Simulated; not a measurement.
**Si3C: one candidate of a structure search**

Aim: relax a trial structure of Si3C and see where it ends.

Method: DFT PBE, scalar-relativistic, plane waves, PAW.

## 1. The structure to begin with

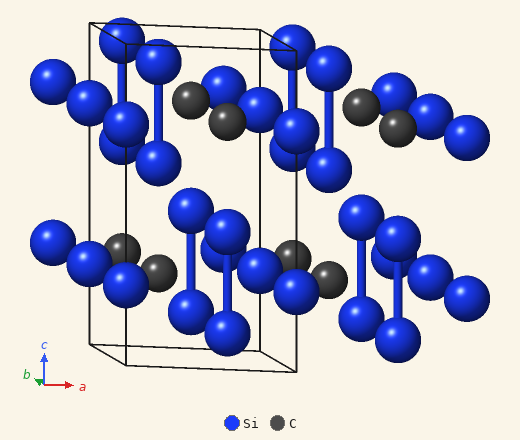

Start, viewed slightly off an axis; silicon blue, carbon dark grey. 2×2×1 cells are drawn. Atoms on the faces are drawn again on the opposite ones.

As a file:

```
Si C
1.0
     3.93879    0.00000    0.00000
    -1.96940    3.41110    0.00000
     0.00000    0.00000    7.10811
Si C
6 2
Direct
  0.66667 0.33333 0.40732
  0.33333 0.66667 0.59268
  0.66667 0.33333 0.09268
  0.33333 0.66667 0.90732
  0.00000 0.00000 0.75000
  0.00000 0.00000 0.25000
  0.66667 0.33333 0.75000
  0.33333 0.66667 0.25000
```

The cell is invented: species swapped into a database cell of YH3 (P6_3/mmc, No. 194), with C on the Y sites and Si on the H sites. The dimensions are guesses.

## 2. A first look at the guess

input.yaml reads:

```yaml
crystal:
  lattice:
    - [3.93879329, 0.0, 0.0]
    - [-1.96939664, 3.41109505, 0.0]
    - [0.0, 0.0, 7.10811302]
  atoms:
    - { symbol: Si, position: [0.66666667, 0.33333333, 0.40731749] }
    - { symbol: Si, position: [0.33333333, 0.66666667, 0.59268251] }
    - { symbol: Si, position: [0.66666667, 0.33333333, 0.09268251] }
    - { symbol: Si, position: [0.33333333, 0.66666667, 0.90731749] }
    - { symbol: Si, position: [0.0, 0.0, 0.75] }
    - { symbol: Si, position: [0.0, 0.0, 0.25] }
    - { symbol: C, position: [0.66666667, 0.33333333, 0.75] }
    - { symbol: C, position: [0.33333333, 0.66666667, 0.25] }
basis:
  ecutwfc: 420
kpoints:
  mp_grid: { grid: [6, 6, 4] }
hamiltonian:
  xc: pbe
scf:
  occupations: { method: gaussian, width: 0.1 }
  lower_state_search: "off"
output:
  forces: true
  stress: true
  eigenvalues: true
```

Command:

```bash
> dft run input.yaml --threads 1 --pin off --max-ram 2560MiB --backend cpu --events-out ev --progress --plain --runs-dir out
```

Log, shortened:

```text
[...]
SCF converged after 6 iterations
Free energy (F): -4304.765785 eV
[...]
E sigma→0 (E₀):  -4304.755988 eV
Entropy (-TS):   -0.019595 eV (-2.449 meV/atom)
Fermi energy:    11.272095 eV
[...]
--- Forces (eV/Å), atoms counted from 1 ---
  atom   1  Si    -0.00000000    -0.00000000     3.16670618
  atom   2  Si     0.00000000     0.00000000    -3.16670618
  atom   3  Si    -0.00000000    -0.00000000    -3.16670618
  atom   4  Si     0.00000000    -0.00000000     3.16670618
  atom   5  Si    -0.00000000    -0.00000000     0.00000000
  atom   6  Si     0.00000000     0.00000000     0.00000000
  atom   7  C     -0.00000000    -0.00000000     0.00000000
  atom   8  C      0.00000000     0.00000000     0.00000000
[...]
--- Stress (GPa, compression-positive) ---
        5.008795       0.000000       0.000000
       -0.000000       5.008795       0.000000
        0.000000       0.000000      20.665875
  P = ⅓ Tr σ = 10.2278 GPa (102.278 kbar)
--- Band table (eV; the first three rows and the last of 21) ---
  k-point 0: bands = ["-4.7380", "-3.2089", "-0.1138", "5.3180", "5.6609", "6.3496", "6.3496", "6.4236", "7.0849", "7.0849", "7.1407", "8.3000", "8.3000", "8.7715", "8.7715", "9.4086", "10.5368", "10.6065", "11.0830", "11.0830", "12.1196", "13.0071", "13.0071", "14.6434"]
[...]
```

Wall time 2.4 s (1 thread of Arm Neoverse V2, shared host); peak memory 0.32 GiB.

Read-out: pressure 10.2 GPa, largest force 3.17 eV/Å, gap on this mesh none (metal). A cheap, loose relaxation comes first.

## 3. Spin check on a coarse mesh

input.yaml, as its differences from that of step 2:

```diff
@@ -12,4 +12,4 @@
     - { symbol: Si, position: [0.0, 0.0, 0.25] }
-    - { symbol: C, position: [0.66666667, 0.33333333, 0.75] }
-    - { symbol: C, position: [0.33333333, 0.66666667, 0.25] }
+    - { symbol: C, position: [0.66666667, 0.33333333, 0.75], spin: 1.0 }
+    - { symbol: C, position: [0.33333333, 0.66666667, 0.25], spin: 1.0 }
 basis:
@@ -27 +27,4 @@
   eigenvalues: true
+  populations: true
+magnetization:
+  spin_polarized: true
```

Command:

```bash
> dft run input.yaml --threads 1 --pin off --max-ram 2560MiB --backend cpu --events-out ev --progress --plain --runs-dir out
```

Log, shortened:

```text
[...]
SCF converged after 16 iterations
Magnetization: -0.0000 μB (16.0000 up, 16.0000 down)
Absolute magnetization: 0.0000 μB (∫|ρ↑−ρ↓|, with the PAW one-centre terms)
Spin contamination: 0.0000 ħ² per cell (⟨S²⟩ above its minimum at these occupations)
[...]
Free energy (F): -4304.765785 eV
[...]
E sigma→0 (E₀):  -4304.755988 eV
Entropy (-TS):   -0.019594 eV (-2.449 meV/atom)
Fermi energy:    11.272093 eV
[...]
--- Band table (eV; the first three rows and the last of 42) ---
[... band rows left out ...]
[...]
--- Löwdin populations: 8 sites ---
  site symbol       q [e]    m [muB]
     0     Si      3.7199    -0.0000
     1     Si      3.7199    -0.0000
     2     Si      3.7199    -0.0000
     3     Si      3.7199    -0.0000
     4     Si      3.6132     0.0000
     5     Si      3.6132     0.0000
     6      C      4.5890    -0.0000
     7      C      4.5890    -0.0000
  spilling = 0.022380 (of n_electrons = 32.000000)
```

Run time: 9.7 s. Hardware: 1 thread of Arm Neoverse V2, shared host; peak memory 0.38 GiB.

By site:

```csv
atom,Löwdin electrons
Si1,3.72
Si2,3.72
Si3,3.72
Si4,3.72
Si5,3.61
Si6,3.61
C7,4.59
C8,4.59
```

The Löwdin counts miss 0.72 of the 32 electrons, which the atomic orbitals do not span, so they are no charges.

The same cell is solved with trial moments on C. The largest site moment that stays is 0.00 μB and the cell's total 0.00 μB. The workflow keeps spin only above 0.25 μB on a site, so the next run goes without spin.

[end of part 1 of 4]
